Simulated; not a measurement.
Single-point calculation, with input and output: GdSbPd (part 1 of 2)

- system: GdSbPd (6 atoms in the cell)
- method: DFT PBE, scalar-relativistic, plane waves, PAW, spin-polarised

The structure derives from a Materials Project entry. Figures and captions count atoms from 1; the log counts them from 0 in places.

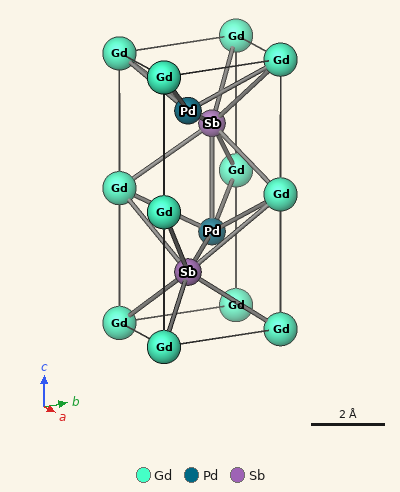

*The structure as given in the input (ball-and-stick view of the cell of the calculation, seen slightly off an axis). An atom can appear more than once, as a periodic image.*

## Input file
```yaml
crystal:
  lattice:
    - [4.60783508, 0.0, 0.0]
    - [-2.30391754, 3.99050224, 0.0]
    - [0.0, 0.0, 7.55017668]
  atoms:
    - { symbol: Gd, position: [0.0, 0.0, 0.49776405], spin: 7.0 }
    - { symbol: Gd, position: [0.0, 0.0, 0.99776405], spin: 7.0 }
    - { symbol: Pd, position: [0.6666666667, 0.3333333333, 0.82272491] }
    - { symbol: Pd, position: [0.3333333333, 0.6666666667, 0.32272491] }
    - { symbol: Sb, position: [0.3333333333, 0.6666666667, 0.72429102] }
    - { symbol: Sb, position: [0.6666666667, 0.3333333333, 0.22429102] }
basis:
  ecutwfc: 420
kpoints:
  mp_grid: { grid: [6, 6, 4] }
hamiltonian:
  xc: pbe
scf:
  occupations: { method: gaussian, width: 0.1 }
  lower_state_search: "off"
output:
  forces: true
  stress: true
  eigenvalues: true
  populations: true
  hubbard: { sites: [{ species: Gd, l: f }] }
magnetization:
  spin_polarized: true
```

Command:
```bash
dft run input.yaml --threads 8 --pin off --max-ram 14336MiB --backend cpu --events-out ev --progress --plain --runs-dir out
```

## The program's output
```
Gd: projections on atomic orbitals take those of the free atom [Kr 4d10] 4f7 5s2 5p6 5d1 6s2, of charge +0.00 (hamiltonian.pseudopotentials.projection_atoms); the dataset's partial waves leave at most 2.5e-4 of an orbital's norm unspanned inside its sphere
Engine: dft, aarch64-unknown-linux-gnu
Pseudopotentials: kind: paw
Pseudopotential: Gd, paw, valence charge 18, recommended cutoff 420 eV (normal), Gd.paw
Pseudopotential: Pd, paw, valence charge 18, recommended cutoff 420 eV (normal), Pd.paw
Pseudopotential: Sb, paw, valence charge 15, recommended cutoff 420 eV (normal), Sb.paw
Functional definition: PBE
  parameter kappa = 0.804
  parameter beta = 0.06672455060314922
  exchange = pbe_x(kappa = kappa, mu = beta*pi^2/3)
  correlation = pbe_c(beta = beta)
Crystal: 6 atoms, lattice volume = 138.829 Å³
Basis set: ecut = 420 eV, 2743 PW (Γ), exchange–correlation on 64×64×108 points (8 copies of the dense FFT grid, shifted against one another)
Bands: 70, of which v1, the nominal top of the filled ones, is band 51 counted from 1 (50 counted from 0)
Symmetry: 12 space group operations
Space group: P63mc (ITA 186), of the structure as read, at distance tolerance 5.2e-5 Å
Magnetic group: BNS 186.203 (UNI 1433), of the structure as read, at distance tolerance 5.2e-5 Å
k-points: 21 of 144 (time reversal used)
Non-local potential: Gd, projectors of the file, l = 0: 3, l = 1: 2, l = 2: 2, l = 3: 3
Non-local potential: Pd, projectors of the file, l = 0: 2, l = 1: 2, l = 2: 2, l = 3: 1
Non-local potential: Sb, projectors of the file, l = 0: 2, l = 1: 2, l = 2: 2, l = 3: 2
PAW form: soft (Blöchl's): semilocal exchange-correlation on the pseudo side does not see the compensation charge
PAW one-centre angular grid: Gd, 590 points (default); XC on 64 Gauss nodes
PAW one-centre angular grid: Pd, 590 points (default); XC on 64 Gauss nodes
PAW one-centre angular grid: Sb, 590 points (default); XC on 64 Gauss nodes
Initial density: superposition of atomic densities (chi_scale 0.1, normalization cell, long waves kept (reshape's long-wave potential 0.00 eV rms))
Starting moments: Σ|m| = 14 μB on 2 of 6 sites
Initial wavefunctions: pseudopotential atomic-orbital guess
Functional: x = pbe(κ = 0.804, μ = 0.2195149727645171), c = pbe(β = 0.06672455060314922)
SCF iter   1: F=—  HF=-45663.513726 eV  |F-HF|=—  |Δ(HF+E_count)|=         —  Δρ=6.14e-1 (↑3.03e-1 ↓6.14e-1)  dr2=1.71e3  dr2_m=4.96e1  M=3.947 μB ∫|m|=4.161 μB  β_m=0.02  ethr=3.10e-3  ⟨swp⟩=6.0  Hψ=10070  notcnv=0
Mixer restart at iter 1: flushing history
preconditioner: auto → Kerker (q_TF=auto, 2.592 Å⁻¹)  [metal: Δε(μ)=0.002 eV  Ē_g=15.664 eV  σ=0.100 eV  W_gap=0.01  n_scr=36 (ndim 8)  ℏωp=28.5 eV  f_vac=0.000  D(μ)=6.96/eV (n_scr^D=66)]
spin=Collinear: Kerker preconditioning applied to the charge; magnetization (m = ρ↑ − ρ↓) channel mixes plain (no charge-response kernel on spin).
SCF iter   2: F=—  HF=-45628.072057 eV  |F-HF|=—  |Δ(HF+E_count)|=    3.54e1  Δρ=5.75e-1 (↑2.84e-1 ↓5.75e-1)  dr2=1.51e3  dr2_m=4.40e1  M=3.701 μB ∫|m|=3.894 μB  β_m=0.03  ethr=3.10e-3  ⟨swp⟩=3.0  Hψ=5543  notcnv=0  defer=433
Mixer restart at iter 2: flushing history
SCF iter   3: F=—  HF=-45600.972202 eV  |F-HF|=—  |Δ(HF+E_count)|=    2.71e1  Δρ=2.32e-1 (↑2.32e-1 ↓2.27e-1)  dr2=5.11e2  dr2_m=4.24e0  M=8.882 μB ∫|m|=9.423 μB  β_m=0.06  ethr=3.10e-3  ⟨swp⟩=3.1  Hψ=4979  notcnv=0  defer=471
Mixer restart at iter 3: flushing history
SCF iter   4: F=—  HF=-45591.286518 eV  |F-HF|=—  |Δ(HF+E_count)|=    9.69e0  Δρ=2.29e-1 (↑1.58e-1 ↓2.29e-1)  dr2=6.55e1  dr2_m=3.86e1  M=14.186 μB ∫|m|=15.552 μB  β_m=0.16  ethr=3.10e-3  ⟨swp⟩=4.6  Hψ=5789  notcnv=0  defer=304
Mixer restart at iter 4: flushing history
SCF iter   5: F=—  HF=-45588.066957 eV  |F-HF|=—  |Δ(HF+E_count)|=    3.22e0  Δρ=1.97e-1 (↑1.34e-1 ↓1.97e-1)  dr2=4.75e1  dr2_m=2.86e1  M=14.113 μB ∫|m|=15.325 μB  β_m=0.27  ethr=3.10e-3  ⟨swp⟩=2.5  Hψ=4416  notcnv=0  defer=273
Mixer restart at iter 5: flushing history
SCF iter   6: F=—  HF=-45584.047300 eV  |F-HF|=—  |Δ(HF+E_count)|=    4.02e0  Δρ=1.52e-1 (↑9.98e-2 ↓1.52e-1)  dr2=2.78e1  dr2_m=1.66e1  M=14.046 μB ∫|m|=15.027 μB  β_m=0.47  ethr=3.10e-3  ⟨swp⟩=2.6  Hψ=5221  notcnv=0  defer=273
Mixer restart at iter 6: flushing history
SCF iter   7: F=—  HF=-45579.796049 eV  |F-HF|=—  |Δ(HF+E_count)|=    4.25e0  Δρ=8.94e-2 (↑5.51e-2 ↓8.94e-2)  dr2=1.11e1  dr2_m=5.28e0  M=13.944 μB ∫|m|=14.582 μB  β_m=0.98  ethr=3.10e-3  ⟨swp⟩=2.5  Hψ=5971  notcnv=0  defer=313
Mixer restart at iter 7: flushing history
SCF iter   8: F=—  HF=-45578.000643 eV  |F-HF|=—  |Δ(HF+E_count)|=    1.80e0  Δρ=1.96e-2 (↑1.38e-2 ↓1.96e-2)  dr2=1.55e0  dr2_m=4.53e-2  M=13.870 μB ∫|m|=14.145 μB  β_m=0.30  ethr=3.10e-3  ⟨swp⟩=2.7  Hψ=5405  notcnv=0  defer=316
Mixer restart at iter 8: flushing history
spin-set hold released at iteration 8 (site moments contracting): the magnetisation degrees of freedom join the quasi-Newton model from the next iteration; the mixer history was flushed
SCF iter   9: F=—  HF=-45581.899025 eV  |F-HF|=—  |Δ(HF+E_count)|=    3.90e0  Δρ=1.97e-2 (↑1.08e-2 ↓1.97e-2)  dr2=6.19e-1  dr2_m=8.33e-2  M=13.920 μB ∫|m|=14.294 μB  β_m=0.65  ethr=1.52e-3  ⟨swp⟩=2.8  Hψ=4971  notcnv=0  defer=193
SCF iter  10: F=—  HF=-45586.660541 eV  |F-HF|=—  |Δ(HF+E_count)|=    4.76e0  Δρ=8.20e-2 (↑2.13e-2 ↓8.20e-2)  dr2=1.52e1  dr2_m=1.74e0  M=12.768 μB ∫|m|=12.893 μB  β_m=0.44  ethr=6.07e-4  ⟨swp⟩=3.1  Hψ=6523  notcnv=0  defer=200
SCF iter  11: F=—  HF=-45585.704269 eV  |F-HF|=—  |Δ(HF+E_count)|=   9.56e-1  Δρ=1.40e-2 (↑3.65e-3 ↓1.40e-2)  dr2=4.38e-1  dr2_m=3.88e-2  M=14.022 μB ∫|m|=14.415 μB  β_m=0.41  ethr=6.07e-4  ⟨swp⟩=3.8  Hψ=6498  notcnv=0  defer=211
SCF iter  12: F=—  HF=-45585.650846 eV  |F-HF|=—  |Δ(HF+E_count)|=   5.34e-2  Δρ=1.03e-2 (↑2.29e-3 ↓1.03e-2)  dr2=2.28e-1  dr2_m=2.40e-2  M=14.010 μB ∫|m|=14.388 μB  β_m=0.69  ethr=4.29e-4  ⟨swp⟩=1.7  Hψ=3530  notcnv=0  defer=200
SCF iter  13: F=—  HF=-45585.601834 eV  |F-HF|=—  |Δ(HF+E_count)|=   4.90e-2  Δρ=1.22e-3 (↑4.89e-4 ↓1.22e-3)  dr2=5.10e-3  dr2_m=4.26e-4  M=13.990 μB ∫|m|=14.312 μB  β_m=0.75  ethr=2.23e-4  ⟨swp⟩=2.1  Hψ=4330  notcnv=0  defer=200
SCF iter  14: F=—  HF=-45585.602496 eV  |F-HF|=—  |Δ(HF+E_count)|=   6.62e-4  Δρ=8.68e-4 (↑3.41e-4 ↓8.68e-4)  dr2=1.81e-3  dr2_m=2.68e-4  M=13.985 μB ∫|m|=14.298 μB  β_m=0.88  ethr=5.00e-6  ⟨swp⟩=2.1  Hψ=3617  notcnv=0  defer=197
SCF iter  15: F=—  HF=-45585.602321 eV  |F-HF|=—  |Δ(HF+E_count)|=   1.75e-4  Δρ=7.56e-5 (↑7.56e-5 ↓7.17e-5)  dr2=4.07e-5  dr2_m=3.36e-7  M=13.977 μB ∫|m|=14.281 μB  β_m=0.94  ethr=1.77e-6  ⟨swp⟩=2.0  Hψ=4226  notcnv=0  defer=197
SCF iter  16: F=—  HF=-45585.602334 eV  |F-HF|=—  |Δ(HF+E_count)|=   1.31e-5  Δρ=8.33e-5 (↑2.80e-5 ↓8.33e-5)  dr2=1.71e-5  dr2_m=2.43e-6  M=13.978 μB ∫|m|=14.280 μB  β_m=0.97  ethr=3.99e-8  ⟨swp⟩=2.0  Hψ=4683  notcnv=0  defer=197
SCF iter  17: F=—  HF=-45585.602332 eV  |F-HF|=—  |Δ(HF+E_count)|=   1.63e-6  Δρ=3.80e-5 (↑8.85e-6 ↓3.80e-5)  dr2=3.26e-6  dr2_m=3.89e-7  M=13.978 μB ∫|m|=14.281 μB  β_m=0.96  ethr=1.68e-8  ⟨swp⟩=1.2  Hψ=2757  notcnv=0  defer=197
SCF iter  18: F=—  HF=-45585.602332 eV  |F-HF|=—  |Δ(HF+E_count)|=   4.59e-7  Δρ=1.06e-5 (↑3.44e-6 ↓1.06e-5)  dr2=3.00e-7  dr2_m=2.94e-8  M=13.978 μB ∫|m|=14.281 μB  β_m=0.98  ethr=3.20e-9  ⟨swp⟩=2.4  Hψ=4345  notcnv=0  defer=197
SCF iter  19: F=-45585.602332 eV  HF=-45585.602332 eV  |F-HF|=3.75e-9  |Δ(HF+E_count)|=   2.96e-8  Δρ=1.45e-6 (↑1.08e-6 ↓1.45e-6)  dr2=9.33e-9  dr2_m=6.71e-10  M=13.978 μB ∫|m|=14.281 μB  ethr=9.80e-11  ⟨swp⟩=12.7  Hψ=12538  notcnv=0
SCF 1 converged in 19 iterations: F = -45585.602332 eV  dr2 = 9.33e-9
  greatest PAW one-centre occupation: 0.999 electrons in one spin orbital (limit 2), on the Pd atom at site 3 (counted from 0), in its partial waves of l = 0
```

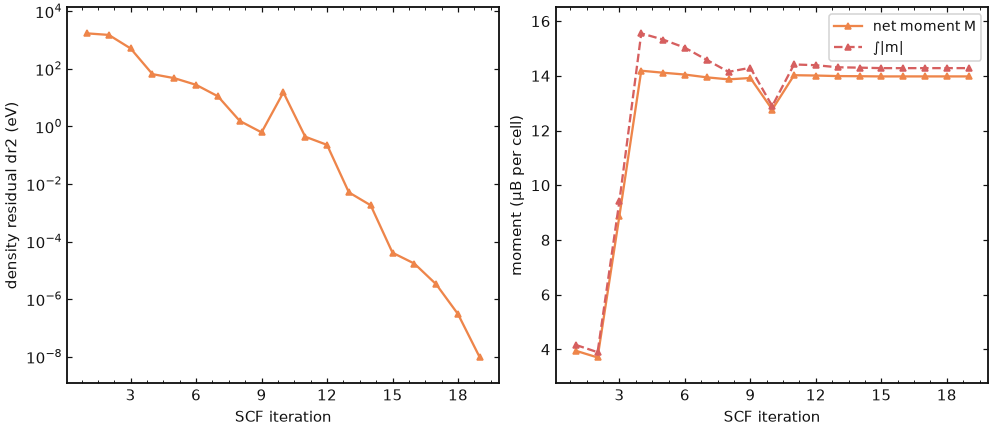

*Convergence of the self-consistent field: density residual dr2 and magnetic moment against the SCF iteration.*

The residual comes down, with one marked jump up, by a factor of about 25, at step 10. The net moment goes from 3.9 to 14.0 μB per cell.

```
SCF converged after 19 iterations
Magnetization: 13.9782 μB (57.9891 up, 44.0109 down)
Absolute magnetization: 14.2842 μB (∫|ρ↑−ρ↓|, with the PAW one-centre terms)
Spin contamination: 0.0736 ħ² per cell (⟨S²⟩ above its minimum at these occupations)
Per-site moments (μB) at R_I (Å): [(6.93444446230753, 1.2253364852489799), (6.93444446230753, 1.2253364852489796), (-0.014798193053796205, 1.1394051677417694), (-0.014798193053796399, 1.1394051677417694), (-0.03672911916424356, 1.1394051677417694), (-0.03672911916424387, 1.1394051677417694)]
Free energy (F): -45585.602332 eV
Harris-Foulkes:  -45585.602332 eV  (|F-HF|=3.75e-9)
Internal energy: -45585.598149 eV  (E = F + TS)
E sigma→0 (E₀):  -45585.600240 eV
Entropy (-TS):   -0.004183 eV (-0.697 meV/atom)
Fermi energy:    14.977116 eV
--- Per-component energies (eV) ---
  E_band       = -638.314446
  E_kinetic    = 2252.499313
  E_local      = -11245.957844  (includes V_loc(G=0)·N_el)
  E_nonlocal   = 1743.792944
  E_hartree    = 4802.689786
  E_xc         = -1083.680396
  E_vxc        = -1125.863850  (∫ρ·V_xc dr)
  E_paw        = -29557.760600  (= ΣΔE_a)
  E_vpaw       = -1868.162166  (= ΣTr[D̂ρ^β])
  E_aug_tail   = 0.000384  (compensation charges beyond the density's cutoff)
  E_ewald      = -12497.181735
  E_smearing   = -0.004183  (= −TS)
  E_closure    = 0.000000  (closes the sum)
  Σ components = -45585.602332   (vs F -45585.602332, Δ=0.00e0)
--- Forces (eV/Å), atoms counted from 1 ---
  atom   1  Gd     0.00000000     0.00000000     0.04439068
  atom   2  Gd    -0.00000000    -0.00000000     0.04439068
  atom   3  Pd     0.00000000    -0.00000000    -0.02904764
  atom   4  Pd     0.00000000     0.00000000    -0.02904764
  atom   5  Sb     0.00000000     0.00000000    -0.01533815
  atom   6  Sb     0.00000000    -0.00000000    -0.01533815
  max |Σ_I F_I| component: 9.77e-6 eV/Å
```

Run time: the PBE single point behind this (6 atoms in its input) took 13 s on 8 threads of Arm Neoverse V2, with a peak memory of 0.88 GiB. The host was shared, so the time is rough. The program was a development build.
